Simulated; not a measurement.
# BePd: relaxation

Aim: relax the structure. Runs: cell and atoms relaxed (PAW); cell relaxed at 2 GPa (PAW).

Method: DFT LDA, frozen-core PAW, scalar-relativistic unless said.

4 further runs of the same task are left out: 4 set aside as unsound or not needed.

## (1) The system as given

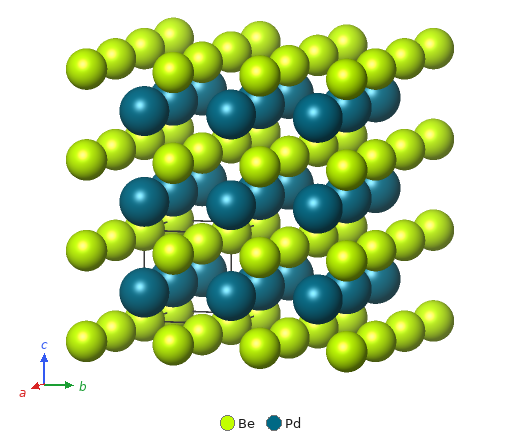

Start, viewed slightly off an axis; beryllium green, palladium blue. 3×3×3 cells are drawn. Atoms on the faces are drawn again on the opposite ones.

As a file:

```cif
data_structure
_symmetry_space_group_name_H-M 'Pm-3m'
_symmetry_Int_Tables_number 221
_cell_length_a 2.8130
_cell_length_b 2.8130
_cell_length_c 2.8130
_cell_angle_alpha 90.000
_cell_angle_beta 90.000
_cell_angle_gamma 90.000
_cell_volume 22.26
loop_
_atom_site_label
_atom_site_type_symbol
_atom_site_symmetry_multiplicity
_atom_site_Wyckoff_symbol
_atom_site_fract_x
_atom_site_fract_y
_atom_site_fract_z
_atom_site_occupancy
Be1 Be 1 a 0.00000 0.00000 0.00000 1
Pd1 Pd 1 b 0.50000 0.50000 0.50000 1
```

Cartesian axes are those of the input's lattice vectors. The structure goes back to a database entry.

## (2) Cell and atoms relaxed, PAW

Input file input.yaml:

```yaml
crystal:
  lattice:
    - [2.813, 0.0, 0.0]
    - [0.0, 2.813, 0.0]
    - [0.0, 0.0, 2.813]
  atoms:
    - { symbol: Be, position: [0.0, 0.0, 0.0] }
    - { symbol: Pd, position: [0.5, 0.5, 0.5] }
kpoints:
  mp_grid: { grid: [12, 12, 12] }
scf:
  occupations: { method: fermi_dirac, width: 0.05 }
hamiltonian:
  xc: lda
  pseudopotentials: { kind: paw }
relax:
  f_tol: 0.002
  max_steps: 80
  cell: {}
output:
  forces: true
  stress: true
```

Started as:

```
dft run input.yaml --threads 2 --pin off --max-ram 6144MiB --backend cpu --events-out ev --progress --plain --runs-dir out
```

Output:

```text
Engine: dft
Pseudopotentials: kind: paw
Pseudopotential: Be, paw, valence charge 2, recommended cutoff 420 eV (normal), Be.paw
Pseudopotential: Pd, paw, valence charge 18, recommended cutoff 420 eV (normal), Pd.paw
Functional definition: SPW92
  exchange = slater_x
  correlation = pw_c
Crystal: 2 atoms, lattice volume = 22.259 Å³
Basis set: ecut = 420 eV, 461 PW (Γ)
Bands: 14, of which v1, the nominal top of the filled ones, is band 10 counted from 1 (9 counted from 0)
Symmetry: 48 space group operations
Space group: Pm-3m (ITA 221), of the structure as read, at distance tolerance 2.8e-5 Å
k-points: 84 of 1728
Non-local potential: Be, projectors of the file, l = 0: 2, l = 1: 2, l = 2: 1
Non-local potential: Pd, projectors of the file, l = 0: 2, l = 1: 2, l = 2: 2, l = 3: 1
PAW form: soft (Blöchl's): semilocal exchange-correlation on the pseudo side does not see the compensation charge
PAW frozen core: Be, regenerated for the run's functional, and the local potential with it (the file was generated under x = pbe(κ = 0.804, μ = 0.2195149727645171), c = pbe(β = 0.06672455060314922))
PAW frozen core: Pd, regenerated for the run's functional, and the local potential with it (the file was generated under x = pbe(κ = 0.804, μ = 0.2195149727645171), c = pbe(β = 0.06672455060314922))
PAW one-centre angular grid: Be, 110 points (default); XC on 64 Gauss nodes
PAW one-centre angular grid: Pd, 590 points (default); XC on 64 Gauss nodes
Initial density: superposition of atomic densities (neutral atoms: chi_scale 0, normalization atom), corrected by the library's trained network
Initial wavefunctions: pseudopotential atomic-orbital guess
Functional: x = slater, c = lda
SCF iter   1: F=—  HF=-6934.067161 eV  |F-HF|=—  |Δ(HF+E_count)|=         —  Δρ=9.43e-3  dr2=1.71e-2  ethr=1.77e-3  ⟨swp⟩=5.4  Hψ=6688  notcnv=0
preconditioner: auto → none  [metal: Δε(μ)=0.028 eV  Ē_g=10.745 eV  σ=0.050 eV  W_gap=0.14  n_scr=6 (ndim 8)  ℏωp=27.3 eV  f_vac=0.000  D(μ)=1.10/eV (n_scr^D=6)  sad-step TF]
SCF iter   2: F=—  HF=-6934.064327 eV  |F-HF|=—  |Δ(HF+E_count)|=   2.83e-3  Δρ=5.01e-3  dr2=4.96e-3  ethr=8.56e-5  ⟨swp⟩=1.0  Hψ=1850  notcnv=0
SCF iter   3: F=—  HF=-6934.063243 eV  |F-HF|=—  |Δ(HF+E_count)|=   1.08e-3  Δρ=2.49e-4  dr2=5.51e-6  ethr=2.48e-5  ⟨swp⟩=2.4  Hψ=1593  notcnv=0
SCF iter   4: F=—  HF=-6934.063244 eV  |F-HF|=—  |Δ(HF+E_count)|=   1.57e-7  Δρ=4.81e-5  dr2=1.72e-7  ethr=2.75e-8  ⟨swp⟩=2.2  Hψ=1893  notcnv=0
iter 5 did not close the SCF: its close was put off for the readings that it lacked (scf_convergence_deferred on its scf_iter line)
SCF iter   5: F=-6934.063244 eV  HF=-6934.063244 eV  |F-HF|=1.22e-9  |Δ(HF+E_count)|=   8.11e-8  Δρ=4.75e-6  dr2=1.13e-9  ethr=8.61e-10  ⟨swp⟩=2.2  Hψ=1924  notcnv=0
SCF iter   6: F=-6934.063244 eV  HF=-6934.063244 eV  |F-HF|=1.00e-11  |Δ(HF+E_count)|=   1.44e-9  Δρ=3.97e-7  dr2=8.24e-12  ethr=5.63e-12  ⟨swp⟩=1.3  Hψ=3399  notcnv=0
SCF 1 converged in 6 iterations: F = -6934.063244 eV  dr2 = 8.24e-12
relax step   1: F+E_penalty+E_count = -6934.06324363 eV  Δ(F+E_penalty+E_count) = +0.000e0 eV  max|allowed force component| = 8.480e-30 eV/Å  Δτ_max = 0.0000 Å  P = -7.958 GPa  Ω = 22.259 Å³  (6 SCF iters, dr2 threshold 1.00e-7 eV, accepted)
Crystal: 2 atoms, lattice volume = 21.141 Å³
Basis set: ecut = 420 eV, 437 PW (Γ)
Initial density: handed on by an earlier stage of this run
Initial wavefunctions: those handed on with the density
iter 1 solved again at ethr=2.87e-4 eV; its pass at ethr=3.10e-3 eV (dr2=5.74e-2 eV) is discarded
SCF iter   1: F=—  HF=-6934.100838 eV  |F-HF|=—  |Δ(HF+E_count)|=         —  Δρ=1.36e-2  dr2=5.75e-2  ethr=2.87e-4  ⟨swp⟩=1.0  Hψ=7776  notcnv=0
preconditioner: auto → none  [metal: Δε(μ)=0.041 eV  Ē_g=11.153 eV  σ=0.050 eV  W_gap=0.20  n_scr=6 (ndim 8)  ℏωp=28.0 eV  f_vac=0.000  D(μ)=1.02/eV (n_scr^D=6)]
SCF iter   2: F=—  HF=-6934.087814 eV  |F-HF|=—  |Δ(HF+E_count)|=   1.30e-2  Δρ=3.65e-3  dr2=3.22e-3  ethr=2.87e-4  ⟨swp⟩=2.0  Hψ=1540  notcnv=0
SCF iter   3: F=—  HF=-6934.086767 eV  |F-HF|=—  |Δ(HF+E_count)|=   1.05e-3  Δρ=7.86e-4  dr2=1.45e-4  ethr=1.61e-5  ⟨swp⟩=1.8  Hψ=1373  notcnv=0
SCF iter   4: F=—  HF=-6934.086721 eV  |F-HF|=—  |Δ(HF+E_count)|=   4.60e-5  Δρ=1.16e-4  dr2=8.93e-7  ethr=7.23e-7  ⟨swp⟩=2.1  Hψ=1459  notcnv=0
iter 5 did not close the SCF: its close was put off for the readings that it lacked (scf_convergence_deferred on its scf_iter line)
SCF iter   5: F=-6934.086721 eV  HF=-6934.086721 eV  |F-HF|=2.93e-9  |Δ(HF+E_count)|=   1.10e-7  Δρ=6.24e-6  dr2=5.27e-9  ethr=4.46e-9  ⟨swp⟩=1.8  Hψ=1507  notcnv=0
SCF iter   6: F=-6934.086721 eV  HF=-6934.086721 eV  |F-HF|=1.82e-12  |Δ(HF+E_count)|=  6.44e-10  Δρ=6.23e-7  dr2=2.43e-11  ethr=2.64e-11  ⟨swp⟩=1.5  Hψ=3570  notcnv=0
SCF 2 converged in 6 iterations: F = -6934.086721 eV  dr2 = 2.43e-11
relax step   2: F+E_penalty+E_count = -6934.08672066 eV  Δ(F+E_penalty+E_count) = -2.348e-2 eV  max|allowed force component| = 6.253e-30 eV/Å  Δτ_max = 0.0000 Å  P = +1.765 GPa  Ω = 21.141 Å³  energy of the carried Pulay correction = +2.299e-4 eV  (6 SCF iters, dr2 threshold 2.00e-7 eV, accepted)
Crystal: 2 atoms, lattice volume = 21.336 Å³
iter 1 solved again at ethr=8.54e-6 eV; its pass at ethr=3.10e-3 eV (dr2=1.71e-3 eV) is discarded
SCF iter   1: F=—  HF=-6934.088120 eV  |F-HF|=—  |Δ(HF+E_count)|=         —  Δρ=2.44e-3  dr2=1.87e-3  ethr=8.54e-6  ⟨swp⟩=1.0  Hψ=6723  notcnv=0
preconditioner: auto → none  [metal: Δε(μ)=0.037 eV  Ē_g=11.200 eV  σ=0.050 eV  W_gap=0.18  n_scr=6 (ndim 8)  ℏωp=27.8 eV  f_vac=0.000  D(μ)=1.06/eV (n_scr^D=6)]
SCF iter   2: F=—  HF=-6934.087698 eV  |F-HF|=—  |Δ(HF+E_count)|=   4.22e-4  Δρ=6.60e-4  dr2=1.09e-4  ethr=8.54e-6  ⟨swp⟩=1.2  Hψ=1225  notcnv=0
SCF iter   3: F=—  HF=-6934.087659 eV  |F-HF|=—  |Δ(HF+E_count)|=   3.86e-5  Δρ=1.39e-4  dr2=4.64e-6  ethr=5.45e-7  ⟨swp⟩=1.8  Hψ=1364  notcnv=0
iter 4 did not close the SCF: its close was put off for the readings that it lacked (scf_convergence_deferred on its scf_iter line)
SCF iter   4: F=-6934.087658 eV  HF=-6934.087658 eV  |F-HF|=7.72e-10  |Δ(HF+E_count)|=   1.08e-6  Δρ=2.14e-5  dr2=3.00e-8  ethr=2.32e-8  ⟨swp⟩=2.1  Hψ=1456  notcnv=0
iter 5 did not close the SCF: its close was put off for the readings that it lacked (scf_convergence_deferred on its scf_iter line)
SCF iter   5: F=-6934.087658 eV  HF=-6934.087658 eV  |F-HF|=2.38e-10  |Δ(HF+E_count)|=   3.70e-9  Δρ=1.32e-6  dr2=3.19e-10  ethr=1.50e-10  ⟨swp⟩=1.8  Hψ=1507  notcnv=0
SCF iter   6: F=-6934.087658 eV  HF=-6934.087658 eV  |F-HF|=9.09e-13  |Δ(HF+E_count)|=  1.46e-11  Δρ=1.02e-7  dr2=4.52e-13  ethr=1.59e-12  ⟨swp⟩=1.0  Hψ=3447  notcnv=0
SCF 3 converged in 6 iterations: F = -6934.087658 eV  dr2 = 4.52e-13
relax step   3: F+E_penalty+E_count = -6934.08765823 eV  Δ(F+E_penalty+E_count) = -9.376e-4 eV  max|allowed force component| = 3.366e-29 eV/Å  Δτ_max = 0.0000 Å  P = -0.137 GPa  Ω = 21.336 Å³  energy of the carried Pulay correction = +1.891e-4 eV  (6 SCF iters, dr2 threshold 2.00e-7 eV, accepted)
Crystal: 2 atoms, lattice volume = 21.322 Å³
iter 1 solved again at ethr=4.57e-8 eV; its pass at ethr=3.10e-3 eV (dr2=9.13e-6 eV) is discarded
SCF iter   1: F=—  HF=-6934.087670 eV  |F-HF|=—  |Δ(HF+E_count)|=         —  Δρ=1.77e-4  dr2=9.80e-6  ethr=4.57e-8  ⟨swp⟩=1.0  Hψ=6429  notcnv=0
preconditioner: auto → none  [metal: Δε(μ)=0.003 eV  Ē_g=11.176 eV  σ=0.050 eV  W_gap=0.01  n_scr=6 (ndim 8)  ℏωp=27.9 eV  f_vac=0.000  D(μ)=1.07/eV (n_scr^D=6)]
SCF iter   2: F=—  HF=-6934.087668 eV  |F-HF|=—  |Δ(HF+E_count)|=   2.21e-6  Δρ=4.77e-5  dr2=5.72e-7  ethr=4.57e-8  ⟨swp⟩=1.2  Hψ=1215  notcnv=0
iter 3 did not close the SCF: its close was put off for the readings that it lacked (scf_convergence_deferred on its scf_iter line)
SCF iter   3: F=-6934.087667 eV  HF=-6934.087667 eV  |F-HF|=1.70e-8  |Δ(HF+E_count)|=   1.86e-7  Δρ=1.00e-5  dr2=2.41e-8  ethr=2.86e-9  ⟨swp⟩=1.8  Hψ=1356  notcnv=0
iter 4 did not close the SCF: its close was put off for the readings that it lacked (scf_convergence_deferred on its scf_iter line)
SCF iter   4: F=-6934.087667 eV  HF=-6934.087667 eV  |F-HF|=5.46e-12  |Δ(HF+E_count)|=   5.63e-9  Δρ=1.55e-6  dr2=1.57e-10  ethr=1.21e-10  ⟨swp⟩=2.0  Hψ=1447  notcnv=0
iter 5 did not close the SCF: its close was put off for the readings that it lacked (scf_convergence_deferred on its scf_iter line)
SCF iter   5: F=-6934.087667 eV  HF=-6934.087667 eV  |F-HF|=2.73e-12  |Δ(HF+E_count)|=    0.00e0  Δρ=9.66e-8  dr2=1.69e-12  ethr=1.00e-12  ⟨swp⟩=1.8  Hψ=1512  notcnv=0
SCF iter   6: F=-6934.087667 eV  HF=-6934.087667 eV  |F-HF|=0.00e0  |Δ(HF+E_count)|=    0.00e0  Δρ=6.47e-9  dr2=1.94e-15  ethr=1.00e-12  ⟨swp⟩=1.0  Hψ=2688  notcnv=0
SCF 4 converged in 6 iterations: F = -6934.087667 eV  dr2 = 1.94e-15
relax step   4: F+E_penalty+E_count = -6934.08766735 eV  Δ(F+E_penalty+E_count) = -9.119e-6 eV  max|allowed force component| = 2.505e-29 eV/Å  Δτ_max = 0.0000 Å  P = -0.002 GPa  Ω = 21.322 Å³  energy of the carried Pulay correction = +1.920e-4 eV  (6 SCF iters, dr2 threshold 4.71e-8 eV, accepted)
Initial wavefunctions: pseudopotential atomic-orbital guess (no wavefunctions were taken with the density)
iter 1 solved again at ethr=5.81e-8 eV; its pass at ethr=3.10e-3 eV (dr2=1.16e-5 eV) is discarded
SCF iter   1: F=—  HF=-6934.087482 eV  |F-HF|=—  |Δ(HF+E_count)|=         —  Δρ=3.26e-5  dr2=3.00e-8  ethr=5.81e-8  ⟨swp⟩=2.9  Hψ=9546  notcnv=0
preconditioner: auto → none  [metal: Δε(μ)=0.003 eV  Ē_g=11.177 eV  σ=0.050 eV  W_gap=0.01  n_scr=6 (ndim 8)  ℏωp=27.9 eV  f_vac=0.000  D(μ)=1.07/eV (n_scr^D=6)]
SCF iter   2: F=—  HF=-6934.087480 eV  |F-HF|=—  |Δ(HF+E_count)|=   2.31e-6  Δρ=1.53e-5  dr2=6.68e-9  ethr=1.50e-10  ⟨swp⟩=2.0  Hψ=1981  notcnv=0
SCF iter   3: F=—  HF=-6934.087480 eV  |F-HF|=—  |Δ(HF+E_count)|=   6.33e-9  Δρ=2.52e-6  dr2=5.47e-10  ethr=3.34e-11  ⟨swp⟩=2.0  Hψ=1863  notcnv=0
iter 4 did not close the SCF: its close was put off for the readings that it lacked (scf_convergence_deferred on its scf_iter line)
SCF iter   4: F=-6934.087480 eV  HF=-6934.087480 eV  |F-HF|=3.64e-12  |Δ(HF+E_count)|=  5.82e-11  Δρ=3.95e-7  dr2=8.39e-12  ethr=2.73e-12  ⟨swp⟩=2.8  Hψ=1999  notcnv=0
iter 5 did not close the SCF: its close was put off for the readings that it lacked (scf_convergence_deferred on its scf_iter line)
SCF iter   5: F=-6934.087480 eV  HF=-6934.087480 eV  |F-HF|=3.64e-12  |Δ(HF+E_count)|=  5.46e-12  Δρ=1.73e-8  dr2=1.68e-14  ethr=1.00e-12  ⟨swp⟩=1.0  Hψ=1176  notcnv=0
iter 6 did not close the SCF: its close was put off for the readings that it lacked (scf_convergence_deferred on its scf_iter line)
SCF iter   6: F=-6934.087480 eV  HF=-6934.087480 eV  |F-HF|=1.82e-12  |Δ(HF+E_count)|=  3.64e-12  Δρ=9.14e-10  dr2=1.30e-16  ethr=1.00e-12  ⟨swp⟩=1.0  Hψ=1176  notcnv=0
iter 7 did not close the SCF: its close was put off for the readings that it lacked (scf_convergence_deferred on its scf_iter line)
SCF iter   7: F=-6934.087480 eV  HF=-6934.087480 eV  |F-HF|=0.00e0  |Δ(HF+E_count)|=  1.82e-12  Δρ=2.43e-10  dr2=1.70e-17  ethr=1.00e-12  ⟨swp⟩=1.0  Hψ=1176  notcnv=0
SCF iter   8: F=-6934.087480 eV  HF=-6934.087480 eV  |F-HF|=2.73e-12  |Δ(HF+E_count)|=  1.82e-12  Δρ=4.80e-11  dr2=5.86e-19  ethr=1.00e-12  ⟨swp⟩=1.2  Hψ=2704  notcnv=0
SCF 5 converged in 8 iterations: F = -6934.087480 eV  dr2 = 5.86e-19
relax step   5: F+E_penalty+E_count = -6934.08748010 eV  Δ(F+E_penalty+E_count) = +1.873e-4 eV  max|allowed force component| = 2.505e-29 eV/Å  Δτ_max = 0.0000 Å  P = -0.001 GPa  Ω = 21.322 Å³  stress off target by 1.20e-3 GPa  SCF on the basis re-selected at this cell (its energy is not comparable with the rows above)  (8 SCF iters)
basis re-selected at this cell: Δ(F+E_penalty+E_count) = +1.873e-4 eV, ΔP = +0.001 GPa vs the last step (what re-selecting the basis moved, of the pressure what is left beyond the Pulay correction that the steps carried, after the strain that the cell walked since its last selection, with what the two solves' SCF thresholds leave and, on support functions, any second-order correction that the steps lacked; it is no measure of the basis error at this ecutwfc). This SCF's stress stands 1.20e-3 GPa from its target on what of the cell is left free (relax.cell.stress_tol is 5.00e-2 GPa) and its largest allowed force component is 2.50e-29 eV/Å (relax.f_tol is 2.00e-3 eV/Å): within both
SCF converged after 8 iterations
Free energy (F): -6934.087480 eV
Harris-Foulkes:  -6934.087480 eV  (|F-HF|=2.73e-12)
Internal energy: -6934.079334 eV  (E = F + TS)
E sigma→0 (E₀):  -6934.083407 eV
Entropy (-TS):   -0.008146 eV (-4.073 meV/atom)
Fermi energy:    17.585433 eV
--- Per-component energies (eV) ---
  E_band       = -179.660616
  E_kinetic    = 535.968531
  E_local      = -2153.672019  (includes V_loc(G=0)·N_el)
  E_nonlocal   = 225.876811
  E_hartree    = 889.819892
  E_xc         = -189.069488
  E_vxc        = -234.532116  (∫ρ·V_xc dr)
  E_paw        = -3677.451576  (= ΣΔE_a)
  E_vpaw       = -332.941817  (= ΣTr[D̂ρ^β])
  E_aug_tail   = 0.000209  (compensation charges beyond the density's cutoff)
  E_ewald      = -2566.262716
  E_core_change = 0.711021  (= ΣΔE_core)
  E_smearing   = -0.008146  (= −TS)
  E_closure    = 0.000000  (closes the sum)
  Σ components = -6934.087480   (vs F -6934.087480, Δ=0.00e0)
--- Forces (eV/Å), atoms counted from 1 ---
  atom   1  Be     0.00000000     0.00000000    -0.00000000
  atom   2  Pd     0.00000000     0.00000000    -0.00000000
  max |Σ_I F_I| component: 5.09e-29 eV/Å
--- Stress (GPa, compression-positive) ---
       -0.001200       0.000000      -0.000000
        0.000000      -0.001200      -0.000000
       -0.000000      -0.000000      -0.001200
  P = ⅓ Tr σ = -0.0012 GPa (-0.012 kbar)
--- Relaxed structure (4 steps of the walk, 4 accepted, 1 SCFs on fresh bases) ---
  F+E_penalty+E_count = -6934.08748010 eV   max|allowed force component| = 2.505e-29 eV/Å   (the final SCF, on the basis selected at the relaxed cell)
  cell:  # Å, volume = 21.3218 Å³
    - [2.77294685821565, 7.7037197775489426e-34, 3.2098832406453924e-34]
    - [7.7037197775489426e-34, 2.77294685821565, 0.0]
    - [5.456801509097168e-34, 0.0, 2.77294685821565]
  atoms:
    - { symbol: Be, position: [-6.745793353856579e-47, -3.565902995757595e-36, -4.279083594884207e-36] }
    - { symbol: Pd, position: [0.49999999999999994, 0.49999999999999994, 0.49999999999999994] }
```

Run time: 5.1 s. Hardware: 2 threads of Intel Xeon Platinum 8488C (Sapphire Rapids), shared host; peak memory 0.33 GiB.

The steps of the relaxation:

```tsv
step	energy from step 1 (eV/cell)	largest force component (eV/Å)	pressure (GPa)	volume (Å³)
1	0.0000	0.0000	-7.96	22.26
2	-0.0235	0.0000	1.77	21.14
3	-0.0244	0.0000	-0.14	21.34
4	-0.0244	0.0000	0.00	21.32
5	-0.0242	0.0000	0.00	21.32
```

Step 1 is the start. Step 5 repeats the geometry before on a plane-wave basis chosen anew for that cell, so the energy can jump there without any move; the table keeps such jumps.

| input's cell | before | after | change |
| --- | --- | --- | --- |
| a (Å) | 2.813 | 2.773 | -1.4 % |
| b (Å) | 2.813 | 2.773 | -1.4 % |
| c (Å) | 2.813 | 2.773 | -1.4 % |
| volume (Å³/atom) | 11.13 | 10.66 | -4.2 % |

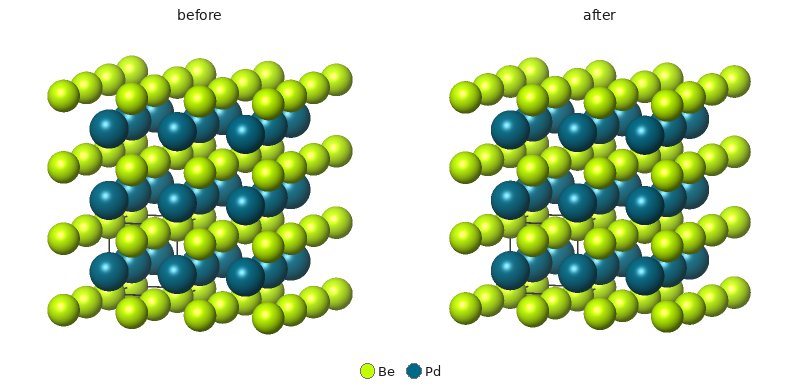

Before and after, at one scale.

(Part 1 of 2 ends here.)
